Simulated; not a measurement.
# BP (F-43m): S_P, q = −1, part 2 of 2

Wanted: the geometry of S_P at charge −1 in BP (F-43m), and the states that it brings. We take a cell of 54 host atoms with 1 P taken out and 1 S put in.

Plane-wave PAW DFT, r2SCAN; relaxation and single points of a defect supercell at fixed charge in a uniform background.

So far: The structure; Relaxing the atoms, r2SCAN.

## (3) Single point

Level of this step: plane-wave PAW DFT, r2SCAN; single point of a charged defect supercell on the structure relaxed with r2SCAN; PAW set soft_1.

This run also reports how far each state near the gap is spread.

Contents of qm1.point/input.yaml:

```yaml
crystal:
  checkpoint: "../qm1.relax.run"
  host: checkpoint
total_charge: -1
basis:
  ecutwfc: 500
  xc_grid: 2
hamiltonian:
  xc: r2scan
  pseudopotentials: { kind: paw, paw: { folder: soft_1 } }
kpoints:
  mp_grid: { grid: [2, 2, 2], shift: [0.5, 0.5, 0.5] }
scf:
  occupations: { method: fixed }
  max_iter: 100
output:
  forces: true
  eigenvalues: true
  charged_corrections:
    epsilon: 9.31
    static_epsilon: 9.42
    defect_position: [0.25, 0.583333, 0.583333]
  eigenstates: { localisation: true }
  populations: true
  band_densities: [{ bands: [v1, v1] }, { bands: [c1, c1] }]
  write_density: true
  write_potential: true
  volumetric_format: npy
checkpoint:
  read: "../qm1.relax.run"
  write: "../qm1.point.run"
  compress: false
  write_wavefunctions: false
  write_every: 100000
```

Command:

```sh
> dft run input.yaml --threads 4 --pin off --max-ram 7536MiB --backend cpu --events-out ev --progress --plain --runs-dir out
```

Numbers of over 12 decimals in the logs are rounded to 6 here.

Output:

```text
[...]
crystal.checkpoint: the structure is that of <dir>, a `relax` run, at its step 5: its result, under r2scan at a charge of -1 e; 54 atoms read, 0 with a starting moment; crystal.structure_sha256 for this input is
[...]
Crystal: 54 atoms, lattice volume = 630.129 Å³
Basis set: ecut = 500 eV, 16049 PW (Γ), exchange–correlation on 144×144×144 points (8 copies of the dense FFT grid, shifted against one another)
Bands: 163, of which v1, the nominal top of the filled ones, is band 109 counted from 1 (108 counted from 0)
Symmetry: 1 space group operations
[...]
k-points: 4 of 8 (time reversal used)
[...]
Stability of the state it starts from, as read at its close in the unpolarized treatment: not read negative (Ritz values of 1 − χ₀K, real part plus size of imaginary part, from 1.0 to 1.7, by its mixing steps under no symmetry)
[...]
SCF iter   1: F=—  HF=-24884.362448 eV  |F-HF|=—  |Δ(HF+E_count)|=         —  Δρ=1.04e-6  dr2=6.01e-9  dr2_τ=1.12e-10  ethr=8.73e-12  ⟨swp⟩=3.0  Hψ=1533  notcnv=0
[...]
SCF iter   2: F=-24884.362448 eV  HF=-24884.362448 eV  |F-HF|=1.51e-9  |Δ(HF+E_count)|=   2.39e-9  Δρ=6.62e-7  dr2=2.46e-9  dr2_τ=4.05e-11  ethr=2.75e-12  ⟨swp⟩=8.2  Hψ=3191  notcnv=0
SCF 1 converged in 2 iterations: F = -24884.362448 eV  dr2 = 2.46e-9
[...]
SCF converged after 2 iterations
Free energy (F): -24884.362448 eV
[...]
Internal energy: -24884.362448 eV  (E = F + TS)
E sigma→0 (E₀):  -24884.362448 eV
Fermi energy:    10.853475 eV
[...]
--- Forces (eV/Å), atoms counted from 1 ---
  atom   1  B     -0.00087001    -0.00164508     0.00259690
  atom   2  P      0.00082533    -0.00353801     0.00409800
  [... 7 atoms left out ...]
  atom  10  S     -0.00331593     0.01780845    -0.00404115
  [... 1 atom left out ...]
  atom  12  P      0.00289093     0.00656099    -0.00387911
  [... 1 atom left out ...]
  atom  14  P     -0.00184385    -0.00582814     0.00950312
  [... 1 atom left out ...]
  atom  16  P      0.00475123    -0.00088818     0.00402336
  atom  17  B      0.00277187    -0.00068800     0.00588925
  [... 8 atoms left out ...]
  atom  26  P     -0.01010091     0.00125571     0.00643180
  [... 1 atom left out ...]
  atom  28  P     -0.00293582     0.00549321     0.00101746
  atom  29  B      0.00471550    -0.00419410    -0.00092466
  [... 3 atoms left out ...]
  atom  33  B      0.00479329     0.00204892     0.00244043
  [... 1 atom left out ...]
  atom  35  B      0.00157014    -0.00261907     0.00103650
  [... 19 atoms left out ...]
  max |Σ_I F_I| component: 4.93e-3 eV/Å
--- Charged-cell corrections in eV (Makov–Payne, q = -1.000 e, ε = 9.310 of the electrons, 9.420 with the ions) ---
[...]
E_corr1          = +0.260537  (monopole, q²α_M/2εL)
  F Makov-Payne    = n/a  (the rows are of the electrons' constant alone; dft place-levels tells what screens the charge)
[...]
--- Band table (eV) ---
[...]
[... further k-points left out ...]
--- Löwdin populations: 54 sites ---
  site symbol       q [e]
     0      B      3.6554
     1      P      4.3125
  [... 7 atoms left out ...]
     9      S      5.3245
  [... 1 atom left out ...]
    11      P      4.3163
  [... 1 atom left out ...]
    13      P      4.3101
  [... 1 atom left out ...]
    15      P      4.3163
    16      B      3.5871
  [... 8 atoms left out ...]
    25      P      4.3103
  [... 1 atom left out ...]
    27      P      4.3163
    28      B      3.5866
  [... 3 atoms left out ...]
    32      B      3.5871
  [... 1 atom left out ...]
    34      B      3.5774
  [... 19 atoms left out ...]
  spilling = 0.009535 (of n_electrons = 218.000000)
--- Band densities, each state counted as filled ---
  window                                       electrons  max residual (eV)  cut levels
  bands: [v1, v1]                               2.000000             3.4e-9           0
  bands: [c1, c1]                               2.000000             2.1e-5           0
```

Elapsed: 30 s, on 4 threads of Arm Neoverse V1, shared host; peak memory 2.6 GiB; 1.9 min of CPU time.

From eigenstates.tsv, first k-point; energies on the run's zero. The participation number counts the atoms that a state is spread over, of 54; bands count from 0.

| spin | band | energy (eV) | occupation | participation | largest share on | share |
| --- | --- | --- | --- | --- | --- | --- |
| both | 103 | 7.978 | 2.00 | 52.0 | B15 | 0.03 |
| both | 104 | 7.978 | 2.00 | 52.0 | B27 | 0.03 |
| both | 105 | 8.188 | 2.00 | 51.5 | B9 | 0.03 |
| both | 106 | 8.922 | 2.00 | 52.1 | B9 | 0.02 |
| both | 107 | 8.922 | 2.00 | 52.1 | B9 | 0.02 |
| both | 108 | 10.799 | 2.00 | 40.8 | S10 | 0.05 |
| both | 109 | 10.985 | 0.00 | 51.2 | S10 | 0.04 |
| both | 110 | 10.986 | 0.00 | 51.3 | S10 | 0.04 |
| both | 111 | 11.152 | 0.00 | 42.8 | S10 | 0.07 |
| both | 112 | 11.343 | 0.00 | 49.6 | B29 | 0.04 |
| both | 113 | 11.343 | 0.00 | 49.7 | B33 | 0.03 |

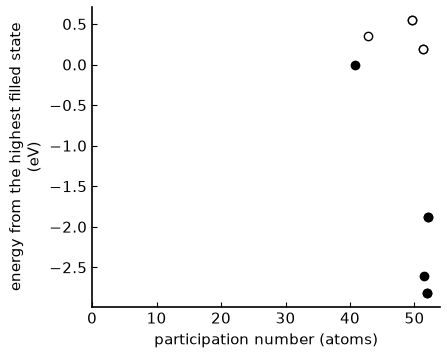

States next to the filling edge at the first k-point: energy against spread. Filled marks are occupied, open marks empty.

Under r2SCAN at the first k-point of a 2×2×2 shifted mesh, the highest filled state is spread over 41 of 54 atoms, and the lowest empty one, 0.19 eV above it, is spread over 51 of 54 atoms.

Valence electrons by atom (Löwdin), nearest atoms first, with the excess over far atoms of the same element, which can also hold differences between inequivalent host sites (the log counts sites from 0):

| atom | distance from the centre (Å) | electrons | excess |
| --- | --- | --- | --- |
| S10 | 0.01 | 5.324 | - |
| B35 | 1.98 | 3.577 | -0.077 |
| B33 | 2.01 | 3.587 | -0.067 |
| B29 | 2.01 | 3.587 | -0.068 |
| B17 | 2.01 | 3.587 | -0.067 |
| P28 | 3.20 | 4.316 | 0.003 |
| P16 | 3.20 | 4.316 | 0.003 |
| P12 | 3.20 | 4.316 | 0.003 |

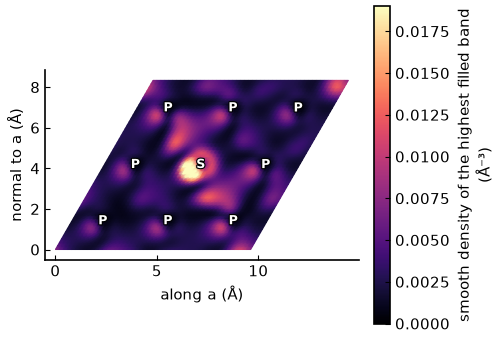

Smooth density of the highest filled band in the ac plane at fractional y = 0.583, through the centre, with atoms of P and S within 0.45 Å of it.

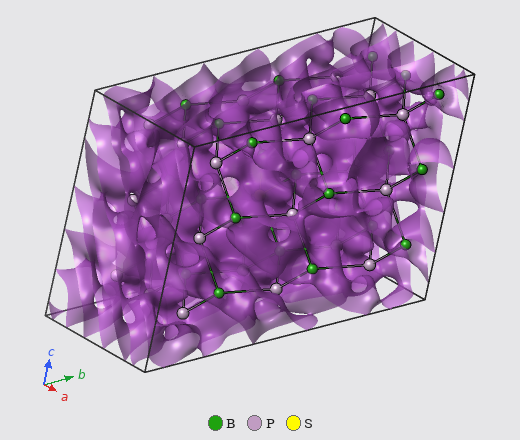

Surface of smooth density of the highest filled band = 0.0028 Å⁻³, which holds about 70 % of the integral of its size.

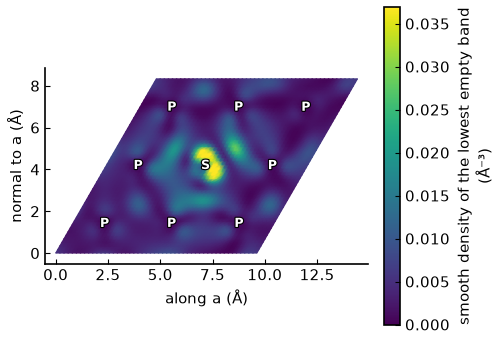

Smooth density of the lowest empty band in the ac plane at fractional y = 0.583, through the centre, with atoms of P and S within 0.45 Å of it.

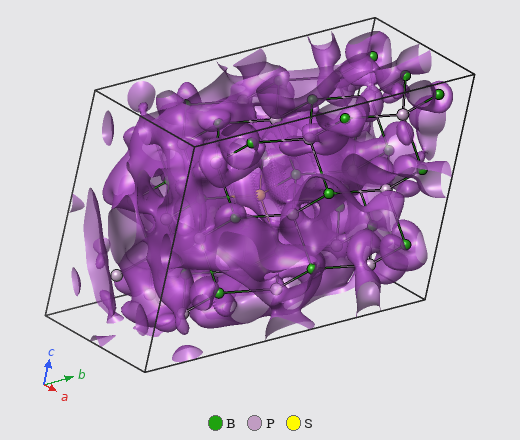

Surface of smooth density of the lowest empty band = 0.0027 Å⁻³, which holds about 70 % of the integral of its size.

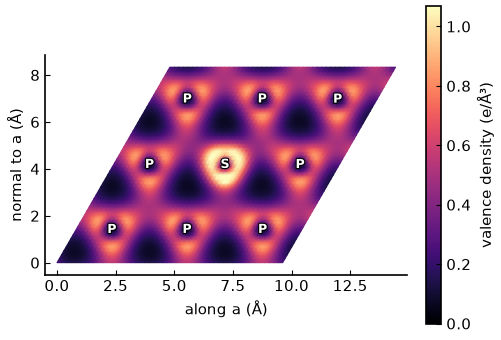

Valence density in the ac plane at fractional y = 0.583, through the centre, with atoms of P and S within 0.45 Å of it. It is the smooth field of the valence electrons, not physical close to the nuclei.

From the caveats of place-levels on the r2SCAN run of this state at a 2×2×2 shifted mesh, each cut to its opening words:

- charge −1: it parts from the run at its places by a charge that spreads by about 2.7 Å along one vector (1.4 Å or more is wide), by its potential at epsilon 9.31, taken [...]
- charge −1: a band-filling correction moves a carrier to the host's band edge, which changes its energy by -0.327 eV
- charge −1: its alignment with the host at atomic sites is doubtful: the mean over the far sites moves by -0.1311 eV from their farther parts to their nearer, more than [...]

## (4) Results

```json
{
 "charge": "−1",
 "total moment": "none, the run has no spin polarisation",
 "energy gained in the first finished relaxation of this state as set up": "1.40 eV, from the randomly displaced start",
 "largest displacement from the ideal sites": "0.05 Å",
 "neighbours of S10": "B 2.00, B 2.01, B 2.01, B 2.01, P 3.20, P 3.20, P 3.21, P 3.21, P 3.21, P 3.21, P 3.21, P 3.21, P 3.21, P 3.21 Å",
 "move of S10 off its site": "0.01 Å",
 "highest filled state at the first k-point": "spread over 41 of 54 atoms",
 "lowest empty state at the first k-point": "0.19 eV above it, spread over 51 of 54 atoms"
}
```

At charge −1 the cell relaxes by 1.40 eV from its start (a figure that depends in part on that start) in its first finished relaxation; after the last one (r2SCAN) atoms stand up to 0.05 Å from the ideal sites; at the first k-point the highest filled state is spread over 41 of 54 atoms and the lowest empty one lies 0.19 eV above it. place-levels (r2SCAN) holds charge −1 at 0 μB (lowest) and 2 μB (0.50 eV over the lowest), and puts (0/−1) at 1.44 eV (with band filling) above the valence top, with a gap of 1.41 eV. The energy fell by 1.400 eV from the randomly displaced start; against the sites as typed, B29 ends farthest off, by 0.05 Å, once the mean shift is taken out. Against a neutral run at the same places, place-levels reads the difference in charge as wide (2.75 Å where it is widest against the cell, wide from 1.36 Å); the carrier so read can be that of either run. Under r2SCAN at a 2×2×2 shifted mesh, the place-levels run that reads this state adds a band-filling term of -0.33 eV, which it does where it finds carriers beyond a band edge of the host. Keep in mind: r2SCAN makes the gap too small and tends to spread out bound carriers.

[Logs are printed without paths, hosts, clocks, repeated set-up lines and the standing remarks that a program may print on its own settings, such as how far it seeks lower states.]

[Hosts, paths, dates, database ids (printed as entryN), source tags and the programs' standing remarks are cut or masked in the printed files.]

[A defect's name tells the site on which it was built; relaxed atoms can leave that site.]

[For some hosts the program warned that the k-mesh of the response run may be too coarse for force constants and the static dielectric constant; such warnings are not shown here.]
